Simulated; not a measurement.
# The substitutional impurity Ru_Mg in MgO (Fm-3m) at charge +1

Wanted: the geometry of Ru_Mg at charge +1 in MgO (Fm-3m), and the states that it brings. We take a cell of 54 host atoms with 1 Mg taken out and 1 Ru put in.

Program: an electronic-structure code. Level of theory: plane-wave PAW DFT, r2SCAN; relaxation and single points of a defect supercell at fixed charge in a uniform background. Results are calculated unless marked as measured.

### 1. The structure

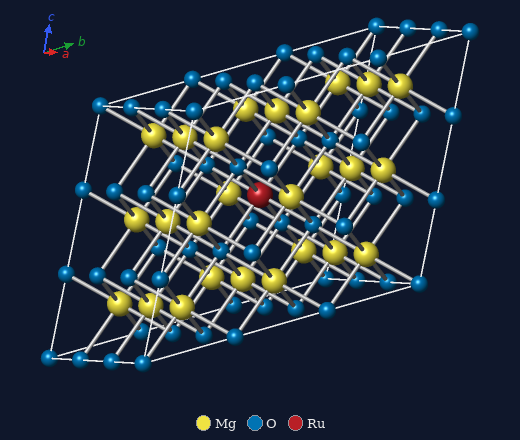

The cell as given, slightly off an axis (magnesium yellow, oxygen blue, ruthenium red). Bonds to atoms that aren't drawn are left out. Some periodic images of atoms are drawn too.

The cell holds 54 atoms: 26 Mg, 27 O and 1 Ru. Its edges and angles: a = 8.925 Å, b = 8.925 Å, c = 8.925 Å, α = 60.0°, β = 60.0°, γ = 60.0°. It derives from MgO (space group Fm-3m). Nearest the centre at fractional (0.667, 0.667, 0.333): Ru51 at 0.00 Å, O28 at 2.10 Å, O32 at 2.10 Å, O44 at 2.10 Å, O50 at 2.10 Å, O46 at 2.10 Å, O34 at 2.10 Å, Mg35 at 2.98 Å. The cell carries charge +1.

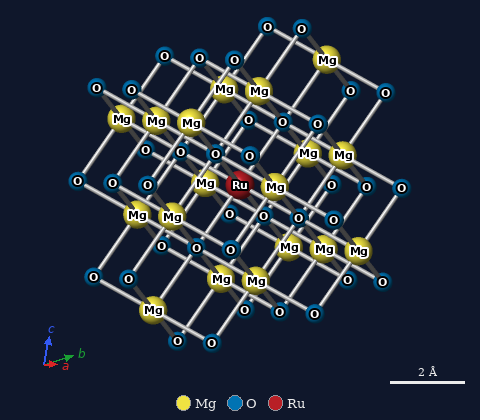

The atoms within 5 Å of the centre.

Known beforehand: the electronic dielectric constant, 3.24, and the static one, 10.37, from a response run on this crystal (DFPT, PBEsol) at that run's own cell.

The cell's shortest repeat is 8.9 Å.

Spin is on, and the cell's moment is fixed at 3 μB.

### 2. Relaxation, r2SCAN

Each atom starts 0.05 Å or so off its site in a random direction: a symmetric start keeps its symmetry, and would miss off-centre moves and Jahn–Teller distortions. Forces are taken at one point at (¼, ¼, ¼). The cell holds 1 electron fewer than the neutral one, with a uniform background that keeps it neutral on the whole. The moment is locked at 3 μB to get this spin state; other moments, where tried, are runs of their own.

qp1_M3.relax/input.yaml

```yaml
crystal:
  lattice:
    - [0.0, 6.31124291, 6.31124291]
    - [6.31124291, 0.0, 6.31124291]
    - [6.31124291, 6.31124291, 0.0]
  atoms:
    - { symbol: Mg, position: [0.0, 0.0, 0.0] }
    - { symbol: O, position: [0.16666667, 0.16666667, 0.16666667] }
    - { symbol: Mg, position: [0.0, 0.0, 0.33333333] }
    - { symbol: O, position: [0.16666667, 0.16666667, 0.5] }
    - { symbol: Mg, position: [0.0, 0.0, 0.66666667] }
    - { symbol: O, position: [0.16666667, 0.16666667, 0.83333333] }
    - { symbol: Mg, position: [0.0, 0.33333333, 0.0] }
    - { symbol: O, position: [0.16666667, 0.5, 0.16666667] }
    - { symbol: Mg, position: [0.0, 0.33333333, 0.33333333] }
    - { symbol: O, position: [0.16666667, 0.5, 0.5] }
    - { symbol: Mg, position: [0.0, 0.33333333, 0.66666667] }
    - { symbol: O, position: [0.16666667, 0.5, 0.83333333] }
    - { symbol: Mg, position: [0.0, 0.66666667, 0.0] }
    - { symbol: O, position: [0.16666667, 0.83333333, 0.16666667] }
    - { symbol: Mg, position: [0.0, 0.66666667, 0.33333333] }
    - { symbol: O, position: [0.16666667, 0.83333333, 0.5] }
    - { symbol: Mg, position: [0.0, 0.66666667, 0.66666667] }
    - { symbol: O, position: [0.16666667, 0.83333333, 0.83333333] }
    - { symbol: Mg, position: [0.33333333, 0.0, 0.0] }
    - { symbol: O, position: [0.5, 0.16666667, 0.16666667] }
    - { symbol: Mg, position: [0.33333333, 0.0, 0.33333333] }
    - { symbol: O, position: [0.5, 0.16666667, 0.5] }
    - { symbol: Mg, position: [0.33333333, 0.0, 0.66666667] }
    - { symbol: O, position: [0.5, 0.16666667, 0.83333333] }
    - { symbol: Mg, position: [0.33333333, 0.33333333, 0.0] }
    - { symbol: O, position: [0.5, 0.5, 0.16666667] }
    - { symbol: Mg, position: [0.33333333, 0.33333333, 0.33333333] }
    - { symbol: O, position: [0.5, 0.5, 0.5] }
    - { symbol: Mg, position: [0.33333333, 0.33333333, 0.66666667] }
    - { symbol: O, position: [0.5, 0.5, 0.83333333] }
    - { symbol: Mg, position: [0.33333333, 0.66666667, 0.0] }
    - { symbol: O, position: [0.5, 0.83333333, 0.16666667] }
    - { symbol: Mg, position: [0.33333333, 0.66666667, 0.33333333] }
    - { symbol: O, position: [0.5, 0.83333333, 0.5] }
    - { symbol: Mg, position: [0.33333333, 0.66666667, 0.66666667] }
    - { symbol: O, position: [0.5, 0.83333333, 0.83333333] }
    - { symbol: Mg, position: [0.66666667, 0.0, 0.0] }
    - { symbol: O, position: [0.83333333, 0.16666667, 0.16666667] }
    - { symbol: Mg, position: [0.66666667, 0.0, 0.33333333] }
    - { symbol: O, position: [0.83333333, 0.16666667, 0.5] }
    - { symbol: Mg, position: [0.66666667, 0.0, 0.66666667] }
    - { symbol: O, position: [0.83333333, 0.16666667, 0.83333333] }
    - { symbol: Mg, position: [0.66666667, 0.33333333, 0.0] }
    - { symbol: O, position: [0.83333333, 0.5, 0.16666667] }
    - { symbol: Mg, position: [0.66666667, 0.33333333, 0.33333333] }
    - { symbol: O, position: [0.83333333, 0.5, 0.5] }
    - { symbol: Mg, position: [0.66666667, 0.33333333, 0.66666667] }
    - { symbol: O, position: [0.83333333, 0.5, 0.83333333] }
    - { symbol: Mg, position: [0.66666667, 0.66666667, 0.0] }
    - { symbol: O, position: [0.83333333, 0.83333333, 0.16666667] }
    - { symbol: Ru, position: [0.66666667, 0.66666667, 0.33333333], spin: 3.0 }
    - { symbol: O, position: [0.83333333, 0.83333333, 0.5] }
    - { symbol: Mg, position: [0.66666667, 0.66666667, 0.66666667] }
    - { symbol: O, position: [0.83333333, 0.83333333, 0.83333333] }
  host:
    repeats: [3, 3, 3]
    atoms:
      - { symbol: Mg, position: [0.0, 0.0, 0.0] }
      - { symbol: O, position: [0.5, 0.5, 0.5] }
total_charge: 1
basis:
  ecutwfc: 500
  xc_grid: 2
hamiltonian:
  xc: r2scan
  pseudopotentials: { kind: paw, paw: { folder: soft_1 } }
kpoints:
  mp_grid: { grid: [1, 1, 1], shift: [0.25, 0.25, 0.25] }
magnetization:
  spin_polarized: true
  initial_magnetization: 3
  spin_locking: { lock_magnetization: hard }
scf:
  occupations: { method: fixed }
  max_iter: 80
output:
  forces: true
  charged_corrections:
    epsilon: 3.24
    static_epsilon: 10.37
    defect_position: [0.666667, 0.666667, 0.333333]
relax:
  f_tol: 0.02
  max_steps: 80
  random_displacement: { amplitude: 0.05, seed: 7941 }
checkpoint:
  write: "../qp1_M3.relax.run"
  compress: false
  write_wavefunctions: true
  write_every: 100000
```

Launch:

```bash
$ dft run input.yaml --threads 4 --pin off --max-ram 15073MiB --backend cpu --events-out ev --progress --plain --runs-dir out
```

Numbers of over 12 decimals in the logs are rounded to 6 here.

Output:

```text
[... repeated set-up lines and file paths are left out, and long positions are rounded to six places ...]
Warning: This run holds its total moment fixed (magnetization.spin_locking.lock_magnetization: hard) and mixes its density by anderson or broyden (scf.mixing.algorithm, typed or taken by auto). [...]
Engine: dft, aarch64-unknown-linux-gnu
Pseudopotentials: kind: paw
Pseudopotential: Mg, paw, valence charge 10, recommended cutoff 500 eV (meta_gga), soft_1/Mg.paw
Pseudopotential: O, paw, valence charge 6, recommended cutoff 500 eV (meta_gga), soft_1/O.paw
Pseudopotential: Ru, paw, valence charge 16, recommended cutoff 500 eV (meta_gga), soft_1/Ru.paw
Functional definition: r2SCAN
  parameter k0 = 0.174
  parameter k1 = 0.065
  parameter a1 = 4.9479
  exchange = r2scan_x(k0 = k0, k1 = k1, a1 = a1)
  correlation = r2scan_c
Crystal: 54 atoms, lattice volume = 502.776 Å³
Basis set: ecut = 500 eV, 12675 PW (Γ), exchange–correlation on 144×144×144 points (8 copies of the dense FFT grid, shifted against one another)
Bands: 274, of which v1, the nominal top of the filled ones, is band 219 counted from 1 (218 counted from 0)
Symmetry: 1 space group operations
k-points: 1
Non-local potential: Mg, projectors of the file, l = 0: 3, l = 1: 2, l = 2: 1
Non-local potential: O, projectors of the file, l = 0: 2, l = 1: 2, l = 2: 1
Non-local potential: Ru, projectors of the file, l = 0: 3, l = 1: 2, l = 2: 2, l = 3: 1
PAW form: soft (Blöchl's): semilocal exchange-correlation on the pseudo side does not see the compensation charge
PAW frozen core: Mg, regenerated for the run's functional (the file was generated under x = pbe(κ = 0.804, μ = 0.219515), c = pbe(β = 0.066725))
PAW frozen core: O, regenerated for the run's functional (the file was generated under x = pbe(κ = 0.804, μ = 0.219515), c = pbe(β = 0.066725))
PAW frozen core: Ru, regenerated for the run's functional (the file was generated under x = pbe(κ = 0.804, μ = 0.219515), c = pbe(β = 0.066725))
PAW one-centre angular grid: Mg, 302 points (default); XC on 224 Gauss nodes
PAW one-centre angular grid: O, 302 points (default); XC on 160 Gauss nodes
PAW one-centre angular grid: Ru, 590 points (default); XC on 160 Gauss nodes
Initial density: superposition of atomic densities (chi_scale 0.1, normalization cell, long waves kept (reshape's long-wave potential 0.22 eV rms))
Starting moments: Σ|m| = 3 μB on 1 of 54 sites
Initial wavefunctions: pseudopotential atomic-orbital guess
Functional: x = r2scan, c = r2scan; τ floored in thin density (d = 2e-4 eV/Å³)
SCF iter   1: F=—  HF=-71416.956263 eV  |F-HF|=—  |Δ(HF+E_count)|=         —  Δρ=5.85e-2 (↑5.85e-2 ↓4.88e-2)  dr2=8.52e1  dr2_τ=9.62e-1  dr2_m=9.25e-1  M=3.000 μB ∫|m|=3.134 μB  β_m=1.20  ethr=3.10e-3  ⟨swp⟩=5.0  Hψ=1574  notcnv=0  defer=99
preconditioner: auto → Resta (q_TF=auto, 2.665 Å⁻¹)  ε∞=3.2  [insulator: Δε(μ)=0.896 eV  Ē_g=16.773 eV  n_scr=168 (ndim 8)  ℏωp=24.6 eV  f_vac=0.000  ε∞_Penn≈3.2]
spin=Collinear: Resta preconditioning applied to the charge; magnetization (m = ρ↑ − ρ↓) channel mixes plain (no charge-response kernel on spin).
SCF iter   2: F=—  HF=-71414.683565 eV  |F-HF|=—  |Δ(HF+E_count)|=    2.27e0  Δρ=3.41e-2 (↑3.35e-2 ↓3.41e-2)  dr2=1.15e1  dr2_τ=5.68e-1  dr2_m=6.29e-1  M=3.000 μB ∫|m|=3.118 μB  β_m=1.20  ethr=3.10e-3  ⟨swp⟩=3.5  Hψ=994  notcnv=0  defer=107  κ⁻¹=1.0e0(r=1)
SCF iter   3: F=—  HF=-71417.078058 eV  |F-HF|=—  |Δ(HF+E_count)|=    2.39e0  Δρ=2.25e-2 (↑2.25e-2 ↓2.24e-2)  dr2=6.04e0  dr2_τ=6.55e-2  dr2_m=4.62e-3  M=3.000 μB ∫|m|=3.178 μB  β_m=1.20  ethr=2.64e-3  ⟨swp⟩=2.5  Hψ=979  notcnv=0  defer=107  κ⁻¹=2.9e-2(r=2)
SCF iter   4: F=—  HF=-71419.380471 eV  |F-HF|=—  |Δ(HF+E_count)|=    2.30e0  Δρ=9.16e-3 (↑9.16e-3 ↓9.11e-3)  dr2=1.11e0  dr2_τ=1.94e-2  dr2_m=1.22e-2  M=3.000 μB ∫|m|=3.192 μB  β_m=1.20  ethr=1.38e-3  ⟨swp⟩=2.0  Hψ=975  notcnv=0  defer=107  κ⁻¹=8.8e-3(r=3)
SCF iter   5: F=—  HF=-71420.209100 eV  |F-HF|=—  |Δ(HF+E_count)|=   8.29e-1  Δρ=5.15e-3 (↑5.15e-3 ↓4.37e-3)  dr2=1.64e-1  dr2_τ=4.49e-3  dr2_m=1.88e-2  M=3.000 μB ∫|m|=3.171 μB  β_m=1.20  ethr=2.54e-4  ⟨swp⟩=2.5  Hψ=855  notcnv=0  defer=107  κ⁻¹=1.0e-3(r=4)
SCF iter   6: F=—  HF=-71420.262989 eV  |F-HF|=—  |Δ(HF+E_count)|=   5.39e-2  Δρ=5.80e-3 (↑5.80e-3 ↓4.27e-3)  dr2=1.89e-1  dr2_τ=3.66e-3  dr2_m=2.03e-2  M=3.000 μB ∫|m|=3.145 μB  β_m=1.20  ethr=3.75e-5  ⟨swp⟩=3.0  Hψ=998  notcnv=0  defer=107  κ⁻¹=2.1e-4(r=5)
SCF iter   7: F=—  HF=-71420.262337 eV  |F-HF|=—  |Δ(HF+E_count)|=   6.53e-4  Δρ=5.79e-3 (↑5.79e-3 ↓4.27e-3)  dr2=1.89e-1  dr2_τ=3.72e-3  dr2_m=2.05e-2  M=3.000 μB ∫|m|=3.146 μB  β_m=1.20  ethr=3.75e-5  ⟨swp⟩=1.0  Hψ=449  notcnv=0  defer=106  κ⁻¹=6.9e-8(r=6)
SCF iter   8: F=—  HF=-71420.260451 eV  |F-HF|=—  |Δ(HF+E_count)|=   1.89e-3  Δρ=3.75e-3 (↑3.75e-3 ↓3.55e-3)  dr2=9.91e-2  dr2_τ=1.82e-3  dr2_m=6.67e-3  M=3.000 μB ∫|m|=3.135 μB  β_m=1.20  ethr=3.75e-5  ⟨swp⟩=3.0  Hψ=860  notcnv=0  defer=107  κ⁻¹=4.9e-8(r=7)
SCF iter   9: F=—  HF=-71420.288032 eV  |F-HF|=—  |Δ(HF+E_count)|=   2.76e-2  Δρ=3.47e-3 (↑3.24e-3 ↓3.47e-3)  dr2=6.33e-2  dr2_τ=2.21e-3  dr2_m=1.78e-2  M=3.000 μB ∫|m|=3.134 μB  β_m=1.20  ethr=2.27e-5  ⟨swp⟩=3.0  Hψ=1050  notcnv=0  defer=107  κ⁻¹=4.4e-8(r=8)
SCF iter  10: F=—  HF=-71420.309971 eV  |F-HF|=—  |Δ(HF+E_count)|=   2.19e-2  Δρ=3.22e-3 (↑2.46e-3 ↓3.22e-3)  dr2=4.93e-2  dr2_τ=1.14e-3  dr2_m=8.14e-3  M=3.000 μB ∫|m|=3.138 μB  β_m=1.20  ethr=1.45e-5  ⟨swp⟩=3.0  Hψ=931  notcnv=0  defer=107  κ⁻¹=7.6e-7(r=8)
SCF iter  11: F=—  HF=-71420.316115 eV  |F-HF|=—  |Δ(HF+E_count)|=   6.14e-3  Δρ=2.97e-3 (↑2.20e-3 ↓2.97e-3)  dr2=4.31e-2  dr2_τ=8.15e-4  dr2_m=5.17e-3  M=3.000 μB ∫|m|=3.144 μB  β_m=1.20  ethr=1.13e-5  ⟨swp⟩=2.0  Hψ=922  notcnv=0  defer=107  κ⁻¹=9.8e-7(r=8)
SCF iter  12: F=—  HF=-71420.324541 eV  |F-HF|=—  |Δ(HF+E_count)|=   8.43e-3  Δρ=1.93e-3 (↑1.93e-3 ↓1.31e-3)  dr2=1.59e-2  dr2_τ=3.40e-4  dr2_m=2.66e-3  M=3.000 μB ∫|m|=3.158 μB  β_m=1.20  ethr=9.86e-6  ⟨swp⟩=3.0  Hψ=1240  notcnv=0  defer=107  κ⁻¹=3.3e-6(r=8)
SCF iter  13: F=—  HF=-71420.329696 eV  |F-HF|=—  |Δ(HF+E_count)|=   5.15e-3  Δρ=1.67e-3 (↑1.67e-3 ↓1.14e-3)  dr2=1.12e-2  dr2_τ=2.78e-4  dr2_m=2.02e-3  M=3.000 μB ∫|m|=3.151 μB  β_m=1.20  ethr=3.64e-6  ⟨swp⟩=3.0  Hψ=858  notcnv=0  defer=107  κ⁻¹=1.2e-5(r=8)
SCF iter  14: F=—  HF=-71420.332119 eV  |F-HF|=—  |Δ(HF+E_count)|=   2.42e-3  Δρ=1.48e-3 (↑1.48e-3 ↓1.09e-3)  dr2=9.49e-3  dr2_τ=1.76e-4  dr2_m=1.40e-3  M=3.000 μB ∫|m|=3.148 μB  β_m=1.20  ethr=2.56e-6  ⟨swp⟩=2.0  Hψ=854  notcnv=0  defer=107  κ⁻¹=4.1e-5(r=8)
[...]
relax step   8: F+E_penalty+E_count = -71421.84244609 eV  Δ(F+E_penalty+E_count) = -2.888e-3 eV  max|allowed force component| = 6.218e-2 eV/Å  Δτ_max = 0.0085 Å  (8 SCF iters, dr2 threshold 6.97e-7 eV, accepted)
relax step   9: F+E_penalty+E_count = -71421.83289117 eV  Δ(F+E_penalty+E_count) = +9.555e-3 eV  max|allowed force component| = 1.089e-1 eV/Å  Δτ_max = 0.0787 Å  (11 SCF iters, dr2 threshold 4.76e-7 eV, rejected (line search))
relax step  10: F+E_penalty+E_count = -71421.84215563 eV  Δ(F+E_penalty+E_count) = +2.905e-4 eV  max|allowed force component| = 7.519e-2 eV/Å  Δτ_max = 0.0280 Å  (12 SCF iters, rejected (line search))
relax step  11: F+E_penalty+E_count = -71421.84299139 eV  Δ(F+E_penalty+E_count) = -5.453e-4 eV  max|allowed force component| = 4.207e-2 eV/Å  Δτ_max = 0.0140 Å  (10 SCF iters, accepted)
relax step  12: F+E_penalty+E_count = -71421.84365985 eV  Δ(F+E_penalty+E_count) = -6.685e-4 eV  max|allowed force component| = 1.810e-2 eV/Å  Δτ_max = 0.0040 Å  (7 SCF iters, dr2 threshold 8.10e-7 eV, accepted)
iter 1 solved again at ethr=4.17e-11 eV; its pass at ethr=3.10e-3 eV (dr2=1.82e-7 eV) is discarded
SCF iter   1: F=—  HF=-71421.843660 eV  |F-HF|=—  |Δ(HF+E_count)|=         —  Δρ=4.88e-6 (↑4.88e-6 ↓4.24e-6)  dr2=1.82e-7  dr2_τ=3.76e-9  dr2_m=3.12e-9  M=3.000 μB ∫|m|=3.148 μB  β_m=1.20  ethr=4.17e-11  ⟨swp⟩=1.0  Hψ=1346  notcnv=0  defer=99
SCF iter   2: F=-71421.843660 eV  HF=-71421.843660 eV  |F-HF|=4.99e-8  |Δ(HF+E_count)|=   4.74e-8  Δρ=3.29e-6 (↑3.29e-6 ↓3.01e-6)  dr2=8.65e-8  dr2_τ=1.91e-9  dr2_m=1.58e-9  M=3.000 μB ∫|m|=3.148 μB  ethr=2.29e-11  ⟨swp⟩=2.0  Hψ=1409  notcnv=0
SCF 13 converged in 2 iterations: F = -71421.843660 eV  dr2 = 8.65e-8
relax step  13: F+E_penalty+E_count = -71421.84365987 eV  Δ(F+E_penalty+E_count) = -2.340e-8 eV  max|allowed force component| = 1.810e-2 eV/Å  Δτ_max = 0.0000 Å  (2 SCF iters, accepted)
NSCF: frozen V_eff on 1 k-points
the band table was solved once a step of the walk had ended and its energy, with any forces and stress, was formed, with the checks that follow a solve (2277 applications of the Hamiltonian). They found nothing against the state; [...]
iter 1 solved again at ethr=1.98e-11 eV; its pass at ethr=3.10e-3 eV (dr2=8.65e-8 eV) is discarded
SCF iter   1: F=—  HF=-71421.843660 eV  |F-HF|=—  |Δ(HF+E_count)|=         —  Δρ=3.29e-6 (↑3.29e-6 ↓3.02e-6)  dr2=8.65e-8  dr2_τ=1.91e-9  dr2_m=1.58e-9  M=3.000 μB ∫|m|=3.148 μB  β_m=1.20  ethr=1.98e-11  ⟨swp⟩=1.0  Hψ=1528  notcnv=0
SCF iter   2: F=-71421.843660 eV  HF=-71421.843660 eV  |F-HF|=2.97e-8  |Δ(HF+E_count)|=   2.77e-8  Δρ=2.31e-6 (↑2.31e-6 ↓2.28e-6)  dr2=4.60e-8  dr2_τ=1.12e-9  dr2_m=9.90e-10  M=3.000 μB ∫|m|=3.148 μB  ethr=1.98e-11  ⟨swp⟩=3.0  Hψ=1378  notcnv=0
SCF 14 converged in 2 iterations: F = -71421.843660 eV  dr2 = 4.60e-8
NSCF: frozen V_eff on 1 k-points
the band table was solved once a step of the walk had ended and its energy, with any forces and stress, was formed, with the checks that follow a solve (1598 applications of the Hamiltonian). They found nothing against the state; [...]
SCF converged after 2 iterations
Stability not checked: this state was not tested for a lower state beside it, because the mixer in use, unlike msr1, does not test its closes by its own steps (another_mixer; see scf.mixing.algorithm and scf.lower_state_search)
Magnetization: 3.0000 μB (220.0000 up, 217.0000 down)
Absolute magnetization: 3.1468 μB (∫|ρ↑−ρ↓|, with the PAW one-centre terms)
Spin contamination: 0.0092 ħ² per cell (⟨S²⟩ above its minimum at these occupations)
Per-site moments (μB) at R_I (Å): [(0.00081532, 0.857879), (0.00123479, 0.853117), (-1.2286079078334727e-5, 0.866925), [... 51 left out ...]
Free energy (F): -71421.843660 eV
Harris-Foulkes:  -71421.843660 eV  (|F-HF|=2.97e-8)
Internal energy: -71421.843660 eV  (E = F + TS)
E sigma→0 (E₀):  -71421.843660 eV
Fermi energy:    10.852338 (↑ 10.853755, ↓ 9.867211) eV
--- Per-component energies (eV) ---
  E_band       = -8249.297401
  E_kinetic    = 6980.334523
  E_local      = -45805.245332  (includes V_loc(G=0)·N_el)
  E_nonlocal   = 6881.501323
  E_hartree    = 15242.013788
  E_xc         = -2791.768062
  E_vxc        = -4023.953209  (∫ρ·V_xc dr)
  E_paw        = -15886.425821  (= ΣΔE_a)
  E_vpaw       = -3024.254908  (= ΣTr[D̂ρ^β])
  E_aug_tail   = 0.008503  (compensation charges beyond the density's cutoff)
  E_vtau       = 258.283339  (kinetic-family band-sum trace: ∫τ·v_τ [+ j·A + Jᵃ·Aᵃ] dr)
  E_ewald      = -36040.407809
  E_core_change = -1.854772  (= ΣΔE_core)
  E_smearing   = -0.000000  (= −TS)
  E_closure    = -0.000000  (closes the sum)
  E_deformation_potential = 18.685917  (in the stress; not in F)
  Σ components = -71421.843660   (vs F -71421.843660, Δ=0.00e0)
--- Forces (eV/Å), atoms counted from 1 ---
  atom   1  Mg    -0.00213004     0.00071919    -0.00636586
  atom   2  O     -0.00122109     0.00693911    -0.00003432
  [... 25 atoms left out ...]
  atom  28  O     -0.00039004    -0.00194664     0.00185601
  [... 3 atoms left out ...]
  atom  32  O     -0.00039504    -0.01280473    -0.00261180
  [... 1 atom left out ...]
  atom  34  O      0.00190969     0.00366142     0.00127035
  atom  35  Mg    -0.00630210    -0.00155569     0.00355902
  [... 8 atoms left out ...]
  atom  44  O     -0.00678421    -0.00101891     0.00038324
  [... 1 atom left out ...]
  atom  46  O     -0.00102755     0.01811744     0.00170891
  atom  47  Mg    -0.00101275    -0.00380729     0.00315310
  [... 2 atoms left out ...]
  atom  50  O     -0.00307836     0.00325715     0.00941407
  atom  51  Ru     0.00334293     0.00054384    -0.00826503
  [... 1 atom left out ...]
  atom  53  Mg    -0.00121810    -0.00039212     0.00009128
  [... 1 atom left out ...]
  max |Σ_I F_I| component: 3.02e-2 eV/Å
--- Charged-cell corrections in eV (Makov–Payne, q = +1.000 e, ε = 10.370) ---
  F (periodic)     = -71421.843660  (uncorrected; the corrections below are reported, never added to it)
  E_corr1          = +0.252188  (monopole, q²α_M/2εL)
  F Makov-Payne    = -71421.591472  (F + E_corr1; no measured alignment; for a localised charge, not one spread in a band: unchecked)
  no potential alignment in this run, which stands beside a crystal: run the host's input off dft write-host-input, and read the two finished runs by dft place-levels (neither reads a slab, a wire or a sheet, whose cell leaves a vacuum)
--- Band table (eV) ---
  k-point 0 ↑: bands = ["-66.9243", "-66.9215", "-66.9037", "-66.9018", [... 266 left out ...] "21.6855", "21.7522", "21.7746", "21.8063"]
  k-point 0 ↓: bands = ["-66.9241", "-66.9214", "-66.9033", "-66.9014", [... 266 left out ...] "21.7413", "21.7826", "21.8134", "21.8950"]
--- Relaxed structure (13 steps of the walk, 11 accepted, 0 SCFs on fresh bases) ---
  F+E_penalty+E_count = -71421.84365987 eV   max|allowed force component| = 1.810e-2 eV/Å
  atoms:
    - { symbol: Mg, position: [0.001807, 0.001324, -0.001745] }
    - { symbol: O, position: [0.172543, 0.161694, 0.165577] }
    [... 25 atoms left out ...]
    - { symbol: O, position: [0.498558, 0.497769, 0.501966] }
    [... 3 atoms left out ...]
    - { symbol: O, position: [0.510139, 0.824890, 0.175358] }
    [... 1 atom left out ...]
    - { symbol: O, position: [0.487744, 0.846608, 0.512249] }
    - { symbol: Mg, position: [0.331308, 0.669518, 0.668827] }
    [... 8 atoms left out ...]
    - { symbol: O, position: [0.846894, 0.487209, 0.153226] }
    [... 1 atom left out ...]
    - { symbol: O, position: [0.824501, 0.508940, 0.490081] }
    - { symbol: Mg, position: [0.664439, 0.329349, 0.670237] }
    [... 2 atoms left out ...]
    - { symbol: O, position: [0.836042, 0.835988, 0.163569] }
    - { symbol: Ru, position: [0.667342, 0.666909, 0.332714] }
    [... 1 atom left out ...]
    - { symbol: Mg, position: [0.661478, 0.672733, 0.670429] }
    [... 1 atom left out ...]
```

Run time: 5.9 min. Hardware: 4 threads of Arm Neoverse V2, shared host; peak memory 2.5 GiB.

[end of part 1 of 2]

[Logs are printed without paths, hosts, clocks, repeated set-up lines and the standing remarks that a program may print on its own settings, such as how far it seeks lower states.]

[Hosts, paths, dates, database ids (printed as entryN), source tags and the programs' standing remarks are cut or masked in the printed files.]

[A defect's name tells the site on which it was built; relaxed atoms can leave that site.]

[For some hosts the program warned that the k-mesh of the response run may be too coarse for force constants and the static dielectric constant; such warnings are not shown here.]
